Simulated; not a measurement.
Geometry relaxation of Sc (part 1 of 2)

System: Sc (I4/mmm, 1 atom in the cell).
Method: DFT r2SCAN, scalar-relativistic, plane waves, PAW, no spin polarisation.

The structure derives from an entry of the Crystallography Open Database.

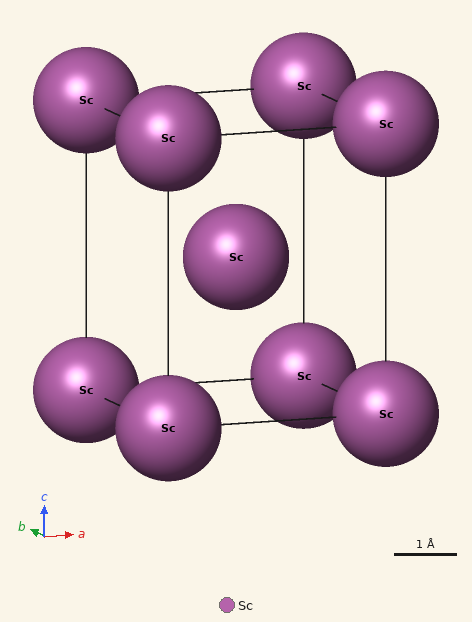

**Figure 1.** The structure as given in the input (spheres-only view of the cell 2 times as large as that of the calculation, set on its symmetry axes, seen slightly off an axis).

## Input
```yaml
crystal:
  lattice:
    - [-1.879, 1.879, 2.3805]
    - [1.879, -1.879, 2.3805]
    - [1.879, 1.879, -2.3805]
  atoms:
    - { symbol: Sc, position: [0.0, 0.0, 0.0] }
basis:
  ecutwfc: 500
kpoints:
  mp_grid: { grid: [8, 8, 8] }
hamiltonian:
  xc: r2scan
scf:
  occupations: { method: gaussian, width: 0.1 }
output:
  forces: true
  stress: true
  eigenvalues: true
relax:
  adjacent_minimum: "off"
  f_tol: 0.05
  max_steps: 70
  cell: { stress_tol: 0.5 }
```

Command:
```bash
dft run input.yaml --threads 2 --pin off --max-ram 5120MiB --backend cpu --events-out ev --progress --plain --runs-dir out
```

## Log
```
Engine: dft, aarch64-unknown-linux-gnu
Pseudopotentials: kind: paw
Pseudopotential: Sc, paw, valence charge 11, recommended cutoff 500 eV (meta_gga), Sc.paw
Functional definition: r2SCAN
  parameter k0 = 0.174
  parameter k1 = 0.065
  parameter a1 = 4.9479
  exchange = r2scan_x(k0 = k0, k1 = k1, a1 = a1)
  correlation = r2scan_c
Crystal: 1 atoms, lattice volume = 33.619 Å³
Basis set: ecut = 500 eV, 861 PW (Γ), exchange–correlation on 108×108×108 points (64 copies of the dense FFT grid, shifted against one another)
Bands: 10, of which v1, the nominal top of the filled ones, is band 6 counted from 1 (5 counted from 0)
Symmetry: 16 space group operations
Space group: I4/mmm (ITA 139), of the structure as read, at distance tolerance 3.2e-5 Å
k-points: 59 of 512
Non-local potential: Sc, projectors of the file, l = 0: 3, l = 1: 2, l = 2: 3, l = 3: 1
PAW form: soft (Blöchl's): semilocal exchange-correlation on the pseudo side does not see the compensation charge
PAW frozen core: Sc, regenerated for the run's functional (the file was generated under x = pbe(κ = 0.804, μ = 0.2195149727645171), c = pbe(β = 0.06672455060314922))
PAW one-centre angular grid: Sc, 590 points (default); XC on 160 Gauss nodes
Initial density: superposition of atomic densities (neutral atoms: chi_scale 0, normalization atom), corrected by the library's trained network
Initial wavefunctions: pseudopotential atomic-orbital guess
Functional: x = r2scan, c = r2scan; τ floored in thin density (d = 2e-4 eV/Å³)
SCF iter   1: F=—  HF=-2140.195200 eV  |F-HF|=—  |Δ(HF+E_count)|=         —  Δρ=1.14e-2  dr2=5.31e-2  dr2_τ=1.26e-3  ethr=1.77e-3  ⟨swp⟩=4.2  Hψ=3202  notcnv=0
preconditioner: auto → none  [metal: Δε(μ)=0.022 eV  Ē_g=3.345 eV  σ=0.100 eV  W_gap=0.13  n_scr=8 (ndim 8)  ℏωp=11.1 eV  f_vac=0.000  D(μ)=2.53/eV (n_scr^D=26)  sad-step TF]
SCF iter   2: F=—  HF=-2140.188592 eV  |F-HF|=—  |Δ(HF+E_count)|=   6.61e-3  Δρ=4.47e-3  dr2=9.64e-3  dr2_τ=3.60e-4  ethr=4.83e-4  ⟨swp⟩=2.0  Hψ=1298  notcnv=0  defer=13
SCF iter   3: F=—  HF=-2140.186650 eV  |F-HF|=—  |Δ(HF+E_count)|=   1.94e-3  Δρ=9.40e-4  dr2=1.72e-4  dr2_τ=3.92e-5  ethr=8.76e-5  ⟨swp⟩=2.9  Hψ=1077  notcnv=0  defer=13
SCF iter   4: F=—  HF=-2140.186833 eV  |F-HF|=—  |Δ(HF+E_count)|=   1.83e-4  Δρ=1.83e-4  dr2=5.79e-6  dr2_τ=5.35e-7  ethr=1.56e-6  ⟨swp⟩=3.0  Hψ=908  notcnv=0  defer=13
SCF iter   5: F=—  HF=-2140.186839 eV  |F-HF|=—  |Δ(HF+E_count)|=   5.93e-6  Δρ=1.80e-5  dr2=5.32e-8  dr2_τ=1.11e-8  ethr=5.26e-8  ⟨swp⟩=3.0  Hψ=910  notcnv=0  defer=13
SCF iter   6: F=-2140.186839 eV  HF=-2140.186839 eV  |F-HF|=2.36e-10  |Δ(HF+E_count)|=   4.74e-9  Δρ=3.20e-6  dr2=1.49e-9  dr2_τ=2.60e-10  ethr=4.83e-10  ⟨swp⟩=2.9  Hψ=2181  notcnv=0
SCF 1 converged in 6 iterations: F = -2140.186839 eV  dr2 = 1.49e-9
  greatest PAW one-centre occupation: 0.998 electrons in one spin orbital (limit 2), on the Sc atom at site 0 (counted from 0), in its partial waves of l = 0
relax step   1: F+E_penalty+E_count = -2140.18683886 eV  Δ(F+E_penalty+E_count) = +0.000e0 eV  max|allowed force component| = 0.000e0 eV/Å  Δτ_max = 0.0000 Å  P = -9.772 GPa  Ω = 33.619 Å³  (6 SCF iters, dr2 threshold 1.00e-7 eV, accepted)
Crystal: 1 atoms, lattice volume = 29.074 Å³
Basis set: ecut = 500 eV, 749 PW (Γ), exchange–correlation on 108×108×108 points (64 copies of the dense FFT grid, shifted against one another)
Initial density: handed on by an earlier stage of this run
Initial wavefunctions: those handed on with the density
iter 1 solved again at ethr=4.47e-6 eV; its pass at ethr=3.10e-3 eV (dr2=4.91e-4 eV) is discarded
SCF iter   1: F=—  HF=-2140.113590 eV  |F-HF|=—  |Δ(HF+E_count)|=         —  Δρ=1.59e-3  dr2=4.90e-4  dr2_τ=1.16e-1  ethr=4.47e-6  ⟨swp⟩=1.3  Hψ=4389  notcnv=0
preconditioner: auto → none  [metal: Δε(μ)=0.038 eV  Ē_g=3.634 eV  σ=0.100 eV  W_gap=0.21  n_scr=8 (ndim 8)  ℏωp=11.9 eV  f_vac=0.000  D(μ)=2.59/eV (n_scr^D=26)]
SCF iter   2: F=—  HF=-2140.422531 eV  |F-HF|=—  |Δ(HF+E_count)|=   3.09e-1  Δρ=1.38e-3  dr2=6.71e-4  dr2_τ=7.85e-5  ethr=4.45e-6  ⟨swp⟩=3.4  Hψ=1433  notcnv=0
SCF iter   3: F=—  HF=-2140.422906 eV  |F-HF|=—  |Δ(HF+E_count)|=   3.75e-4  Δρ=7.58e-4  dr2=1.47e-4  dr2_τ=1.46e-5  ethr=4.45e-6  ⟨swp⟩=2.3  Hψ=910  notcnv=0
SCF iter   4: F=—  HF=-2140.422871 eV  |F-HF|=—  |Δ(HF+E_count)|=   3.57e-5  Δρ=3.79e-4  dr2=4.48e-5  dr2_τ=3.75e-6  ethr=1.33e-6  ⟨swp⟩=2.0  Hψ=925  notcnv=0
SCF iter   5: F=—  HF=-2140.422881 eV  |F-HF|=—  |Δ(HF+E_count)|=   1.09e-5  Δρ=1.78e-4  dr2=1.03e-5  dr2_τ=4.35e-7  ethr=4.07e-7  ⟨swp⟩=1.7  Hψ=669  notcnv=0
SCF iter   6: F=—  HF=-2140.422882 eV  |F-HF|=—  |Δ(HF+E_count)|=   1.04e-6  Δρ=6.03e-5  dr2=1.15e-6  dr2_τ=6.51e-8  ethr=9.34e-8  ⟨swp⟩=1.8  Hψ=691  notcnv=0
SCF iter   7: F=—  HF=-2140.422883 eV  |F-HF|=—  |Δ(HF+E_count)|=   1.70e-7  Δρ=2.00e-5  dr2=1.23e-7  dr2_τ=9.57e-9  ethr=1.05e-8  ⟨swp⟩=2.3  Hψ=797  notcnv=0
SCF iter   8: F=-2140.422883 eV  HF=-2140.422883 eV  |F-HF|=6.64e-9  |Δ(HF+E_count)|=   3.50e-8  Δρ=9.27e-6  dr2=2.62e-8  dr2_τ=2.46e-9  ethr=9.09e-10  ⟨swp⟩=3.4  Hψ=1511  notcnv=0
SCF 2 converged in 8 iterations: F = -2140.422883 eV  dr2 = 2.62e-8
relax step   2: F+E_penalty+E_count = -2140.42288263 eV  Δ(F+E_penalty+E_count) = -2.360e-1 eV  max|allowed force component| = 0.000e0 eV/Å  Δτ_max = 0.0000 Å  P = -6.213 GPa  Ω = 29.074 Å³  energy of the carried Pulay correction = +1.738e-3 eV  (8 SCF iters, dr2 threshold 1.00e-7 eV, accepted)
Crystal: 1 atoms, lattice volume = 25.176 Å³
Basis set: ecut = 500 eV, 627 PW (Γ), exchange–correlation on 108×108×108 points (64 copies of the dense FFT grid, shifted against one another)
iter 1 solved again at ethr=9.63e-6 eV; its pass at ethr=3.10e-3 eV (dr2=1.06e-3 eV) is discarded
SCF iter   1: F=—  HF=-2140.209379 eV  |F-HF|=—  |Δ(HF+E_count)|=         —  Δρ=2.15e-3  dr2=1.06e-3  dr2_τ=1.20e-1  ethr=9.63e-6  ⟨swp⟩=1.2  Hψ=4340  notcnv=0
preconditioner: auto → none  [metal: Δε(μ)=0.011 eV  Ē_g=4.098 eV  σ=0.100 eV  W_gap=0.06  n_scr=8 (ndim 8)  ℏωp=12.8 eV  f_vac=0.000  D(μ)=2.58/eV (n_scr^D=26)]
SCF iter   2: F=—  HF=-2140.509729 eV  |F-HF|=—  |Δ(HF+E_count)|=   3.00e-1  Δρ=1.94e-3  dr2=1.11e-3  dr2_τ=1.36e-4  ethr=9.62e-6  ⟨swp⟩=2.9  Hψ=1247  notcnv=0
SCF iter   3: F=—  HF=-2140.509885 eV  |F-HF|=—  |Δ(HF+E_count)|=   1.56e-4  Δρ=1.10e-3  dr2=3.05e-4  dr2_τ=2.47e-5  ethr=9.62e-6  ⟨swp⟩=1.8  Hψ=698  notcnv=0
SCF iter   4: F=—  HF=-2140.510055 eV  |F-HF|=—  |Δ(HF+E_count)|=   1.70e-4  Δρ=2.42e-4  dr2=8.52e-6  dr2_τ=3.59e-6  ethr=2.78e-6  ⟨swp⟩=2.6  Hψ=893  notcnv=0
SCF iter   5: F=—  HF=-2140.510072 eV  |F-HF|=—  |Δ(HF+E_count)|=   1.72e-5  Δρ=2.36e-4  dr2=1.76e-5  dr2_τ=1.05e-6  ethr=7.75e-8  ⟨swp⟩=2.0  Hψ=865  notcnv=0
SCF iter   6: F=—  HF=-2140.510078 eV  |F-HF|=—  |Δ(HF+E_count)|=   5.82e-6  Δρ=4.59e-5  dr2=5.60e-7  dr2_τ=4.16e-8  ethr=7.75e-8  ⟨swp⟩=2.2  Hψ=875  notcnv=0
SCF iter   7: F=-2140.510078 eV  HF=-2140.510078 eV  |F-HF|=2.00e-8  |Δ(HF+E_count)|=   1.69e-7  Δρ=1.20e-5  dr2=3.25e-8  dr2_τ=3.33e-9  ethr=9.09e-10  ⟨swp⟩=2.5  Hψ=2082  notcnv=0
SCF 3 converged in 7 iterations: F = -2140.510078 eV  dr2 = 3.25e-8
relax step   3: F+E_penalty+E_count = -2140.51007799 eV  Δ(F+E_penalty+E_count) = -8.720e-2 eV  max|allowed force component| = 0.000e0 eV/Å  Δτ_max = 0.0000 Å  P = -0.085 GPa  Ω = 25.176 Å³  energy of the carried Pulay correction = +3.444e-3 eV  (7 SCF iters, dr2 threshold 1.00e-7 eV, accepted)
Crystal: 1 atoms, lattice volume = 25.097 Å³
Basis set: ecut = 500 eV, 637 PW (Γ), exchange–correlation on 108×108×108 points (64 copies of the dense FFT grid, shifted against one another)
iter 1 solved again at ethr=4.92e-7 eV; its pass at ethr=3.10e-3 eV (dr2=5.41e-5 eV) is discarded
SCF iter   1: F=—  HF=-2140.509589 eV  |F-HF|=—  |Δ(HF+E_count)|=         —  Δρ=6.10e-4  dr2=5.40e-5  dr2_τ=9.69e-4  ethr=4.92e-7  ⟨swp⟩=2.4  Hψ=4053  notcnv=0
preconditioner: auto → none  [metal: Δε(μ)=0.036 eV  Ē_g=4.116 eV  σ=0.100 eV  W_gap=0.20  n_scr=8 (ndim 8)  ℏωp=12.8 eV  f_vac=0.000  D(μ)=2.41/eV (n_scr^D=26)]
SCF iter   2: F=—  HF=-2140.511681 eV  |F-HF|=—  |Δ(HF+E_count)|=   2.09e-3  Δρ=5.56e-4  dr2=6.28e-5  dr2_τ=1.26e-6  ethr=4.91e-7  ⟨swp⟩=2.0  Hψ=928  notcnv=0
SCF iter   3: F=—  HF=-2140.511707 eV  |F-HF|=—  |Δ(HF+E_count)|=   2.59e-5  Δρ=2.26e-4  dr2=9.34e-6  dr2_τ=1.85e-7  ethr=4.91e-7  ⟨swp⟩=1.2  Hψ=647  notcnv=0
SCF iter   4: F=-2140.511715 eV  HF=-2140.511715 eV  |F-HF|=1.10e-8  |Δ(HF+E_count)|=   7.36e-6  Δρ=1.35e-5  dr2=3.42e-8  dr2_τ=2.56e-9  ethr=9.09e-10  ⟨swp⟩=3.4  Hψ=2523  notcnv=0
SCF 4 converged in 4 iterations: F = -2140.511715 eV  dr2 = 3.42e-8
relax step   4: F+E_penalty+E_count = -2140.51171457 eV  Δ(F+E_penalty+E_count) = -1.637e-3 eV  max|allowed force component| = 0.000e0 eV/Å  Δτ_max = 0.0000 Å  P = +0.109 GPa  Ω = 25.097 Å³  energy of the carried Pulay correction = +3.483e-3 eV  (4 SCF iters, dr2 threshold 1.00e-7 eV, accepted)
Crystal: 1 atoms, lattice volume = 25.114 Å³
Basis set: ecut = 500 eV, 621 PW (Γ), exchange–correlation on 108×108×108 points (64 copies of the dense FFT grid, shifted against one another)
iter 1 solved again at ethr=5.52e-7 eV; its pass at ethr=3.10e-3 eV (dr2=6.08e-5 eV) is discarded
SCF iter   1: F=—  HF=-2140.511345 eV  |F-HF|=—  |Δ(HF+E_count)|=         —  Δρ=6.58e-4  dr2=6.02e-5  dr2_τ=1.03e-3  ethr=5.52e-7  ⟨swp⟩=2.3  Hψ=4040  notcnv=0
preconditioner: auto → none  [metal: Δε(μ)=0.030 eV  Ē_g=4.112 eV  σ=0.100 eV  W_gap=0.17  n_scr=8 (ndim 8)  ℏωp=12.8 eV  f_vac=0.000  D(μ)=2.32/eV (n_scr^D=26)]
SCF iter   2: F=—  HF=-2140.513534 eV  |F-HF|=—  |Δ(HF+E_count)|=   2.19e-3  Δρ=6.24e-4  dr2=7.92e-5  dr2_τ=1.41e-6  ethr=5.47e-7  ⟨swp⟩=2.0  Hψ=925  notcnv=0
SCF iter   3: F=—  HF=-2140.513566 eV  |F-HF|=—  |Δ(HF+E_count)|=   3.19e-5  Δρ=2.73e-4  dr2=1.42e-5  dr2_τ=2.53e-7  ethr=5.47e-7  ⟨swp⟩=1.2  Hψ=629  notcnv=0
SCF iter   4: F=-2140.513576 eV  HF=-2140.513576 eV  |F-HF|=1.80e-8  |Δ(HF+E_count)|=   1.06e-5  Δρ=1.03e-5  dr2=1.81e-8  dr2_τ=9.54e-10  ethr=9.09e-10  ⟨swp⟩=3.9  Hψ=2951  notcnv=0
SCF 5 converged in 4 iterations: F = -2140.513576 eV  dr2 = 1.81e-8
relax step   5: F+E_penalty+E_count = -2140.51357624 eV  Δ(F+E_penalty+E_count) = -1.862e-3 eV  max|allowed force component| = 0.000e0 eV/Å  Δτ_max = 0.0000 Å  P = +0.092 GPa  Ω = 25.114 Å³  energy of the carried Pulay correction = +3.476e-3 eV  (4 SCF iters, dr2 threshold 1.00e-7 eV, accepted)
Crystal: 1 atoms, lattice volume = 25.171 Å³
Basis set: ecut = 500 eV, 625 PW (Γ), exchange–correlation on 108×108×108 points (64 copies of the dense FFT grid, shifted against one another)
iter 1 solved again at ethr=8.01e-6 eV; its pass at ethr=3.10e-3 eV (dr2=8.81e-4 eV) is discarded
```

The r2SCAN cell relaxation behind this took 8.6 s of wall time on 2 threads of Arm Neoverse V2, with a peak memory of 0.4 GiB. The host was shared, and the program was a development build.
